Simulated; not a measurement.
**Run report: PtS₂, geometry relaxation (part 1 of 2)**

The run: geometry relaxation of PtS₂ (slab, 12 atoms in the cell). Method and program: DFT PBE+D3(BJ), scalar-relativistic, plane waves, PAW, no spin polarisation.

The structure derives from an entry of the Crystallography Open Database.

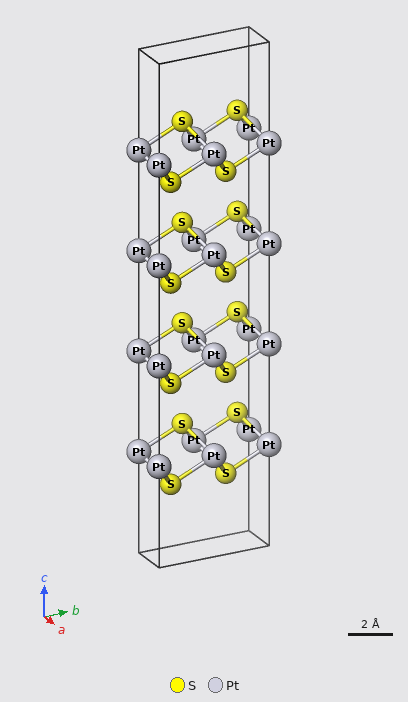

**Figure 1.** The starting structure (ball-and-stick view of the 1 × 2 repeat of the cell, with the vacuum cut short, seen slightly off an axis). Near neighbours in the crystal (not all of them lie inside the picture): S has 3 Pt at 2.39 to 2.40 Å; Pt has 6 S at 2.39 to 2.40 Å.

### Input file
```yaml
crystal:
  lattice:
    - [3.5716119998, 0.0, 0.0]
    - [-1.7858059999, 3.0931067243, 0.0]
    - [0.0, 0.0, 58.808916465]
  atoms:
    - { symbol: S, position: [0.6666666667, 0.3333333333, 0.3590823842] }
    - { symbol: Pt, position: [0.0, 0.0, 0.3800904442] }
    - { symbol: S, position: [0.3333333333, 0.6666666667, 0.4005489241] }
    - { symbol: S, position: [0.6666666667, 0.3333333333, 0.4394695947] }
    - { symbol: Pt, position: [0.0, 0.0, 0.4601005354] }
    - { symbol: S, position: [0.3333333333, 0.6666666667, 0.4807169233] }
    - { symbol: S, position: [0.6666666667, 0.3333333333, 0.5192830767] }
    - { symbol: Pt, position: [0.0, 0.0, 0.5398994646] }
    - { symbol: S, position: [0.3333333333, 0.6666666667, 0.5605304053] }
    - { symbol: S, position: [0.6666666667, 0.3333333333, 0.5994510759] }
    - { symbol: Pt, position: [0.0, 0.0, 0.6199095558] }
    - { symbol: S, position: [0.3333333333, 0.6666666667, 0.6409176158] }
  periodic: [true, true, false]
basis:
  ecutwfc: 420
kpoints:
  mp_grid: { grid: [12, 12, 1] }
hamiltonian:
  xc: pbe
  dispersion: d3bj
scf:
  occupations: { method: fixed }
output:
  forces: true
  stress: true
  eigenvalues: true
  write_density: true
  write_potential: true
  elf: true
  volumetric_format: npy
relax:
  adjacent_minimum: "off"
  f_tol: 0.0015
  max_steps: 50
  cell: { stress_2d_tol: 0.005 }
```

Launched with:
```bash
dft run input.yaml --threads 8 --pin off --max-ram 22528MiB --backend cpu --events-out ev --progress --plain --runs-dir out
```

### Output
```
Engine: dft, x86_64-unknown-linux-gnu
Pseudopotentials: kind: paw
Pseudopotential: S, paw, valence charge 6, recommended cutoff 420 eV (normal), S.paw
Pseudopotential: Pt, paw, valence charge 18, recommended cutoff 420 eV (normal), Pt.paw
Functional definition: PBE
  parameter kappa = 0.804
  parameter beta = 0.06672455060314922
  exchange = pbe_x(kappa = kappa, mu = beta*pi^2/3)
  correlation = pbe_c(beta = beta)
Crystal: 12 atoms, lattice volume = 649.684 Å³
Basis set: ecut = 420 eV, 12503 PW (Γ), exchange–correlation on 48×48×800 points (8 copies of the dense FFT grid, shifted against one another)
Bands: 72, of which v1, the nominal top of the filled ones, is band 60 counted from 1 (59 counted from 0)
Symmetry: 12 space group operations
Space group: P-3m1 (ITA 164), of the structure as read, at distance tolerance 8.7e-5 Å
k-points: 19 of 144
Non-local potential: S, projectors of the file, l = 0: 2, l = 1: 2, l = 2: 2
Non-local potential: Pt, projectors of the file, l = 0: 3, l = 1: 2, l = 2: 2, l = 3: 1
PAW form: soft (Blöchl's): semilocal exchange-correlation on the pseudo side does not see the compensation charge
PAW one-centre angular grid: S, 110 points (default); XC on 64 Gauss nodes
PAW one-centre angular grid: Pt, 590 points (default); XC on 64 Gauss nodes
Initial density: superposition of atomic densities (neutral atoms: chi_scale 0, normalization atom), corrected by the library's trained network
Initial wavefunctions: pseudopotential atomic-orbital guess
Functional: x = pbe(κ = 0.804, μ = 0.2195149727645171), c = pbe(β = 0.06672455060314922)
SCF iter   1: F=—  HF=-57317.429830 eV  |F-HF|=—  |Δ(HF+E_count)|=         —  Δρ=1.95e-3  dr2=2.08e-2  ethr=1.77e-3  ⟨swp⟩=8.0  Hψ=7658  notcnv=0  defer=183
preconditioner: auto → Resta (q_TF=auto, 2.059 Å⁻¹)  ε∞=3.5  [insulator: Δε(μ)=0.530 eV  Ē_g=8.662 eV  n_scr=80 (ndim 8)  ℏωp=13.7 eV  f_vac=0.663  ε∞_Penn≈3.5  vacuum switching on, ρ_ref=5.4e-3 e/Å³]
SCF iter   2: F=—  HF=-57317.432930 eV  |F-HF|=—  |Δ(HF+E_count)|=   3.10e-3  Δρ=9.86e-4  dr2=1.11e-2  ethr=1.74e-5  ⟨swp⟩=3.7  Hψ=3541  notcnv=0  defer=190
SCF iter   3: F=—  HF=-57317.433360 eV  |F-HF|=—  |Δ(HF+E_count)|=   4.31e-4  Δρ=6.16e-4  dr2=8.39e-3  ethr=9.28e-6  ⟨swp⟩=3.4  Hψ=2296  notcnv=0  defer=190
SCF iter   4: F=—  HF=-57317.433412 eV  |F-HF|=—  |Δ(HF+E_count)|=   5.18e-5  Δρ=2.59e-4  dr2=1.77e-3  ethr=6.99e-6  ⟨swp⟩=2.5  Hψ=1847  notcnv=0  defer=190
SCF iter   5: F=—  HF=-57317.433380 eV  |F-HF|=—  |Δ(HF+E_count)|=   3.25e-5  Δρ=9.87e-5  dr2=7.16e-5  ethr=1.48e-6  ⟨swp⟩=2.7  Hψ=2190  notcnv=0  defer=190
SCF iter   6: F=—  HF=-57317.433148 eV  |F-HF|=—  |Δ(HF+E_count)|=   2.31e-4  Δρ=5.68e-5  dr2=2.48e-5  ethr=5.96e-8  ⟨swp⟩=3.2  Hψ=2993  notcnv=0  defer=190
SCF iter   7: F=—  HF=-57317.433153 eV  |F-HF|=—  |Δ(HF+E_count)|=   5.16e-6  Δρ=2.88e-5  dr2=5.50e-6  ethr=2.06e-8  ⟨swp⟩=2.2  Hψ=1988  notcnv=0  defer=190
SCF iter   8: F=—  HF=-57317.433156 eV  |F-HF|=—  |Δ(HF+E_count)|=   2.10e-6  Δρ=9.86e-6  dr2=7.91e-7  ethr=4.58e-9  ⟨swp⟩=2.5  Hψ=2415  notcnv=0  defer=190
SCF iter   9: F=-57317.433156 eV  HF=-57317.433156 eV  |F-HF|=3.91e-8  |Δ(HF+E_count)|=   2.48e-7  Δρ=2.93e-6  dr2=8.10e-8  ethr=8.33e-11  ⟨swp⟩=31.7  Hψ=19642  notcnv=0
SCF 1 converged in 9 iterations: F = -57317.433156 eV  dr2 = 8.10e-8
  greatest PAW one-centre occupation: 1.000 electrons in one spin orbital (limit 2), on the Pt atom at site 7 (counted from 0), in its partial waves of l = 0
relax step   1: F+E_penalty+E_count = -57317.43315575 eV  Δ(F+E_penalty+E_count) = +0.000e0 eV  max|allowed force component| = 6.273e-4 eV/Å  Δτ_max = 0.0000 Å  P = -0.013 N/m  Ω = 649.684 Å³  fix = [c, alpha, beta]  reactions: c +0.000 N/m  (9 SCF iters, dr2 threshold 1.00e-7 eV, accepted)
Crystal: 12 atoms, lattice volume = 649.660 Å³
Initial density: handed on by an earlier stage of this run
Initial wavefunctions: those handed on with the density
iter 1 solved again at ethr=1.11e-9 eV; its pass at ethr=3.10e-3 eV (dr2=1.33e-6 eV) is discarded
SCF iter   1: F=—  HF=-57317.433299 eV  |F-HF|=—  |Δ(HF+E_count)|=         —  Δρ=2.93e-5  dr2=1.36e-6  ethr=1.11e-9  ⟨swp⟩=3.0  Hψ=5161  notcnv=0  defer=2
preconditioner: auto → Resta (q_TF=auto, 2.059 Å⁻¹)  ε∞=3.5  [insulator: Δε(μ)=0.501 eV  Ē_g=8.613 eV  n_scr=80 (ndim 8)  ℏωp=13.7 eV  f_vac=0.663  ε∞_Penn≈3.5  vacuum switching on, ρ_ref=5.4e-3 e/Å³]
SCF iter   2: F=—  HF=-57317.433158 eV  |F-HF|=—  |Δ(HF+E_count)|=   1.41e-4  Δρ=1.58e-5  dr2=5.82e-7  ethr=1.11e-9  ⟨swp⟩=2.7  Hψ=2281  notcnv=0  defer=2
SCF iter   3: F=—  HF=-57317.433158 eV  |F-HF|=—  |Δ(HF+E_count)|=   7.00e-8  Δρ=6.38e-6  dr2=1.07e-6  ethr=4.85e-10  ⟨swp⟩=2.8  Hψ=2188  notcnv=0  defer=2
SCF iter   4: F=—  HF=-57317.433158 eV  |F-HF|=—  |Δ(HF+E_count)|=   6.19e-8  Δρ=1.52e-6  dr2=8.92e-8  ethr=4.85e-10  ⟨swp⟩=2.6  Hψ=1838  notcnv=0  defer=2
SCF iter   5: F=—  HF=-57317.433158 eV  |F-HF|=—  |Δ(HF+E_count)|=   1.74e-9  Δρ=7.34e-7  dr2=6.34e-9  ethr=7.44e-11  ⟨swp⟩=2.6  Hψ=2113  notcnv=0  defer=2
SCF iter   6: F=—  HF=-57317.433158 eV  |F-HF|=—  |Δ(HF+E_count)|=  8.29e-10  Δρ=3.50e-7  dr2=8.62e-10  ethr=5.28e-12  ⟨swp⟩=3.2  Hψ=2794  notcnv=0  defer=2
SCF iter   7: F=—  HF=-57317.433158 eV  |F-HF|=—  |Δ(HF+E_count)|=  6.18e-10  Δρ=1.26e-7  dr2=7.70e-11  ethr=1.00e-12  ⟨swp⟩=2.9  Hψ=2629  notcnv=0  defer=2
SCF iter   8: F=-57317.433158 eV  HF=-57317.433158 eV  |F-HF|=5.60e-10  |Δ(HF+E_count)|=  5.09e-10  Δρ=4.36e-8  dr2=1.43e-11  ethr=1.00e-12  ⟨swp⟩=13.9  Hψ=10978  notcnv=0
SCF 2 converged in 8 iterations: F = -57317.433158 eV  dr2 = 1.43e-11
relax step   2: F+E_penalty+E_count = -57317.43315760 eV  Δ(F+E_penalty+E_count) = -1.852e-6 eV  max|allowed force component| = 8.479e-5 eV/Å  Δτ_max = 0.0003 Å  P = +0.003 N/m  Ω = 649.660 Å³  energy of the carried Pulay correction = +1.583e-6 eV  fix = [c, alpha, beta]  reactions: c +0.000 N/m  (8 SCF iters, dr2 threshold 5.90e-11 eV, accepted)
Initial wavefunctions: pseudopotential atomic-orbital guess (no wavefunctions were taken with the density)
iter 1 solved again at ethr=2.55e-7 eV; its pass at ethr=3.10e-3 eV (dr2=3.06e-4 eV) is discarded
SCF iter   1: F=—  HF=-57317.433406 eV  |F-HF|=—  |Δ(HF+E_count)|=         —  Δρ=1.74e-6  dr2=7.91e-9  ethr=2.55e-7  ⟨swp⟩=5.7  Hψ=13201  notcnv=0  defer=190
eigensolver tolerance schedule: the retry pair's looser diagonalisation over-reported the residual by 38695.81 of it (diagonalisation noise at an unbounded share of the residual, at the tolerance the schedule requests for it); recorded, not acted on — ethr = c·dr2/N_el stays at c = 1.0e-1
preconditioner: auto → Resta (q_TF=auto, 2.059 Å⁻¹)  ε∞=3.5  [insulator: Δε(μ)=0.501 eV  Ē_g=8.655 eV  n_scr=80 (ndim 8)  ℏωp=13.7 eV  f_vac=0.663  ε∞_Penn≈3.5  vacuum switching on, ρ_ref=5.4e-3 e/Å³]
SCF iter   2: F=—  HF=-57317.433154 eV  |F-HF|=—  |Δ(HF+E_count)|=   2.52e-4  Δρ=9.65e-7  dr2=5.10e-9  ethr=6.59e-12  ⟨swp⟩=6.8  Hψ=6792  notcnv=0  defer=190
SCF iter   3: F=—  HF=-57317.433154 eV  |F-HF|=—  |Δ(HF+E_count)|=  8.00e-11  Δρ=6.43e-7  dr2=1.32e-9  ethr=4.25e-12  ⟨swp⟩=1.5  Hψ=1521  notcnv=0  defer=190
SCF iter   4: F=—  HF=-57317.433154 eV  |F-HF|=—  |Δ(HF+E_count)|=  2.55e-10  Δρ=4.99e-7  dr2=6.52e-10  ethr=1.10e-12  ⟨swp⟩=2.4  Hψ=2045  notcnv=0  defer=190
SCF iter   5: F=—  HF=-57317.433154 eV  |F-HF|=—  |Δ(HF+E_count)|=  1.53e-10  Δρ=4.05e-7  dr2=4.53e-10  ethr=5.43e-13 (applied; sched 1.00e-12)  ⟨swp⟩=1.6  Hψ=1680  notcnv=0  defer=190
SCF iter   6: F=—  HF=-57317.433154 eV  |F-HF|=—  |Δ(HF+E_count)|=  4.15e-10  Δρ=1.60e-7  dr2=5.59e-11  ethr=3.77e-13 (applied; sched 1.00e-12)  ⟨swp⟩=2.5  Hψ=2336  notcnv=0  defer=190
SCF iter   7: F=—  HF=-57317.433154 eV  |F-HF|=—  |Δ(HF+E_count)|=  2.04e-10  Δρ=8.32e-8  dr2=1.43e-11  ethr=4.66e-14 (applied; sched 1.00e-12)  ⟨swp⟩=2.3  Hψ=2190  notcnv=0  defer=190
SCF iter   8: F=—  HF=-57317.433154 eV  |F-HF|=—  |Δ(HF+E_count)|=  2.26e-10  Δρ=6.22e-8  dr2=1.39e-11  ethr=1.19e-14 (applied; sched 1.00e-12)  ⟨swp⟩=2.8  Hψ=2475  notcnv=0  defer=190
SCF iter   9: F=—  HF=-57317.433154 eV  |F-HF|=—  |Δ(HF+E_count)|=  4.29e-10  Δρ=4.50e-8  dr2=4.68e-12  ethr=1.16e-14 (applied; sched 1.00e-12)  ⟨swp⟩=1.8  Hψ=1518  notcnv=0  defer=190
SCF iter  10: F=-57317.433154 eV  HF=-57317.433154 eV  |F-HF|=1.00e-9  |Δ(HF+E_count)|=  1.02e-10  Δρ=2.58e-9  dr2=8.33e-14  ethr=1.00e-12  ⟨swp⟩=24.8  Hψ=12674  notcnv=0
SCF 3 converged in 10 iterations: F = -57317.433154 eV  dr2 = 8.33e-14
relax step   3: F+E_penalty+E_count = -57317.43315364 eV  Δ(F+E_penalty+E_count) = +3.961e-6 eV  max|allowed force component| = 8.484e-5 eV/Å  Δτ_max = 0.0000 Å  P = +0.003 N/m  Ω = 649.660 Å³  fix = [c, alpha, beta]  reactions: c +0.000 N/m  stress off target by 2.70e-3 N/m on what of the cell is left free  SCF on the basis re-selected at this cell (its energy is not comparable with the rows above)  (10 SCF iters)
```

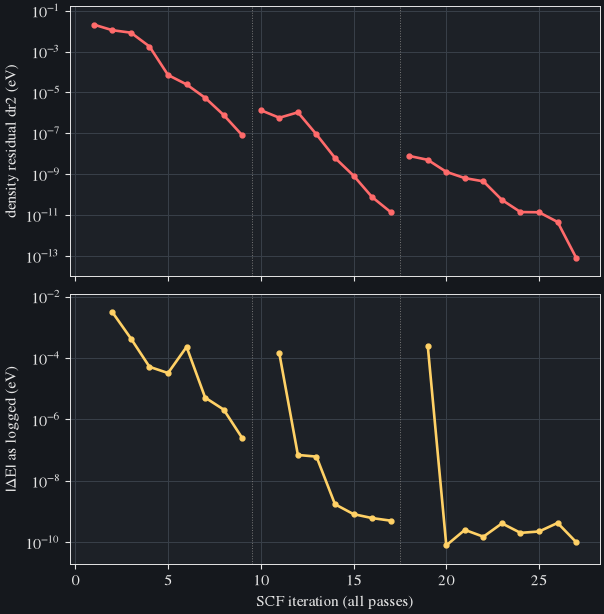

**Figure 2.** Convergence of the self-consistent field: density residual dr2 and size of the energy change against the SCF iteration. The dotted lines part the SCF passes of the relaxation: geometry steps, rejected trials and re-solves on a re-selected basis. The passes take 9, 8 and 10 iterations.

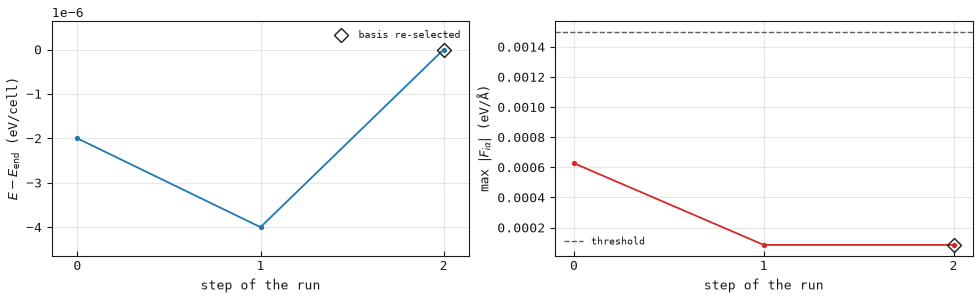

**Figure 3.** Progress of the relaxation, step by step (the first geometry is step 0 here and step 1 in the log). The atoms keep their places (all moves are under 0.005 Å). The cell doesn't change. The energy falls by next to nothing (0.0 meV per cell of the calculation) in 1 geometry step. The largest force component goes from 0.00063 to under 0.0001 eV/Å. A last SCF at the same geometry on a re-selected plane-wave basis shifts the energy by +0.0 meV per cell of the calculation.

```
basis re-selected at this cell: Δ(F+E_penalty+E_count) = +3.961e-6 eV, ΔP = +0.000 N/m vs the last step (what re-selecting the basis moved, of the pressure what is left beyond the Pulay correction that the steps carried, after the strain that the cell walked since its last selection, with what the two solves' SCF thresholds leave and, on support functions, any second-order correction that the steps lacked; it is no measure of the basis error at this ecutwfc). This SCF's stress stands 2.70e-3 N/m from its target on what of the cell is left free (relax.cell.stress_2d_tol is 5.00e-3 N/m) and its largest allowed force component is 8.48e-5 eV/Å (relax.f_tol is 1.50e-3 eV/Å): within both
WARN: The output density's exchange-correlation potential varies sharply where the density is thin. Do not read a vacuum level from v_tot or v_xc, or from such a field of the output density. On a cell that repeats whose density bears no net charge and no dipole along the vacuum's axis use v_es (v_loc + v_h of the components); under efield.dipole_correction with no amplitude use v_es + v_field, which holds any external_charges[].barrier, or the levels of the report's work_function block, which leave it out; under a non-zero efield.amplitude the vacuum is tilted and has no level; on a cell that repeats and bears such a dipole with no correction it is tilted too, and efield.dipole_correction with no amplitude gives each side of its ramp a level where efield: is served; in a cell that repeats whose density bears a net charge (total_charge, or a fill off its count) it is curved and has none; of a slab under crystal.periodic whose density bears no net charge use v_es, which has a level on each side, short of where the two are joined; of another it falls or rises all the way out and has none; of a slab beside external_charges read slab_vacuum_level instead, which it has where they leave it neutral. The grid or the basis barely resolves most such structure, and the values can differ between equally converged runs; as a rule a tighter scf.convergence.dr2_threshold does not remove it. Where the density itself ripples (under the LDA too) a higher basis.ecutwfc lessens it. The files hold the spikes' plane waves up to the density's cutoff. Files: v_tot_of_output_density and the like, and their columns of v_z.tsv (output.write_potential); v_xc_of_output_density and the like, and their columns of v_comp_z.tsv (output.write_potential_components). Measured: with its Gaussian average of σ = 0.25 Å subtracted twice, the exchange-correlation potential is over 0.1 eV at 30 of the grid points where the equally averaged density (valence and model cores) is under 1e-3 e/Å³, and 0.144 eV at the most among them, at an averaged density of 9.3e-9 e/Å³. The input density's (outcome.potential() and, of a run that writes arrays, v_tot and v_xc) is over 0.1 eV, so measured, at 52 points of its own thin density, 0.259 eV at the most. See output.write_potential in the manual, Limitations
SCF converged after 10 iterations
Free energy (F): -57317.433154 eV
Harris-Foulkes:  -57317.433154 eV  (|F-HF|=1.00e-9)
Internal energy: -57317.433154 eV  (E = F + TS)
E sigma→0 (E₀):  -57317.433154 eV
Fermi energy:    -5.297735 eV
--- Per-component energies (eV) ---
  E_band       = -3245.530139
  E_kinetic    = 3402.576059
  E_local      = -1019046.368525  (includes V_loc(G=0)·N_el)
  E_nonlocal   = 1021.351841
  E_hartree    = 507240.077841
  E_xc         = -1824.893053
  E_vxc        = -1912.396295  (∫ρ·V_xc dr)
  E_paw        = -42615.579554  (= ΣΔE_a)
  E_vpaw       = -1190.849660  (= ΣTr[D̂ρ^β])
  E_aug_tail   = 0.000759  (compensation charges beyond the density's cutoff)
  E_ewald      = 494510.227543
  E_disp       = -4.826065  (pairwise vdW)
  E_smearing   = -0.000000  (= −TS)
  E_closure    = -0.000000  (closes the sum)
  Σ components = -57317.433154   (vs F -57317.433154, Δ=0.00e0)
```

The PBE+D3(BJ) cell relaxation behind this (12 atoms in its input) took 41 s of wall time on 8 threads of Intel Xeon Platinum 8259CL (Skylake/Cascade Lake), with a peak memory of 2.6 GiB. The host was shared, so the time is rough. The program was a development build.
